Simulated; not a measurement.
## Single-point calculation of AsH3

- system: AsH3
- method: RKS B2PLYP (frozen core)/def2-TZVPP

The geometry comes from this level: PBE0-D4/def2-TZVP.

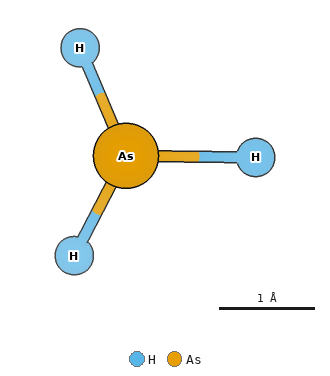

The input geometry (ball-and-stick view, seen at a tilt). Bond lengths as drawn: As–H 1.52 Å.

Results in brief

- outcome: converged
- total energy: −60879.5990 eV
- mean-field energy: −60877.0504 eV
- SCF solution under orbital rotations: stable
- hardware: 4 threads of Intel Xeon @ 2.50GHz, 180 GiB of memory available, shared host
- wall time: 1.2 s (CPU time 3.4 s)
- peak memory: 0.56 GiB

Input file
```yaml
crystal:
  periodic: [false, false, false]
  atoms:
    - {symbol: H, position_ang: [-0.453286, 0.040514, 0.867932]}
    - {symbol: As, position_ang: [-1.307969, -0.577601, 1.964736]}
    - {symbol: H, position_ang: [-2.158903, 0.678378, 2.082712]}
    - {symbol: H, position_ang: [-0.355506, -0.098246, 3.050333]}
basis:
  gaussian: {orbitals: def2-TZVPP}
hamiltonian: {xc: {name: B2PLYP}}
```

Launched with:
```bash
dft run in.yaml --threads 4 --pin off --events-out ev --progress --plain --max-ram 9574MiB
```

What the program printed
```
Functional definition: B2PLYP
  name "B2PLYP"
  cite "Grimme, J. Chem. Phys. 124, 034108 (2006) doi:10.1063/1.2148954"
  cite "Becke, Phys. Rev. A 38, 3098 (1988) doi:10.1103/PhysRevA.38.3098"
  cite "Lee, Yang & Parr, Phys. Rev. B 37, 785 (1988) doi:10.1103/PhysRevB.37.785"
  parameter a = 0.53
  parameter c = 0.27
  exchange = (1 - a)*b88_x + a*exact_x
  correlation = (1 - c)*lyp_c + c*(mp2_os + mp2_ss)
537 factors; integrals over basis functions are off by at most 9.3e-4 eV
mean field evaluation 1: about -60876.8811 eV, gradient 7.4e0 eV
mean field evaluation 2: about -60876.9167 eV, gradient 7.4e0 eV
mean field evaluation 4: about -60877.0495 eV, gradient 6.1e-1 eV
mean field evaluation 8: about -60877.0503 eV, gradient 1.4e-3 eV
mean field -60877.05027731 eV, -2237.1903337446 hartree, gradient 9.7e-6 eV, S^2 0.000000; 0 other end points of the search recorded, 0 dependent functions left out
9 core orbitals not correlated: weight in the atoms' cores, before any rotation towards them, 1.000 or more for the frozen orbitals, at most 0.000 for the correlated occupied ones
reference -60877.05040373 eV, -2237.1903383901 hartree; 9, 9 occupied and 72, 72 virtual orbitals, 537 factors
second order -9.43906838 eV of doubles, -0.00000000 eV of singles
Total energy: -60879.59895219 eV, -2237.2839958186 hartree
```
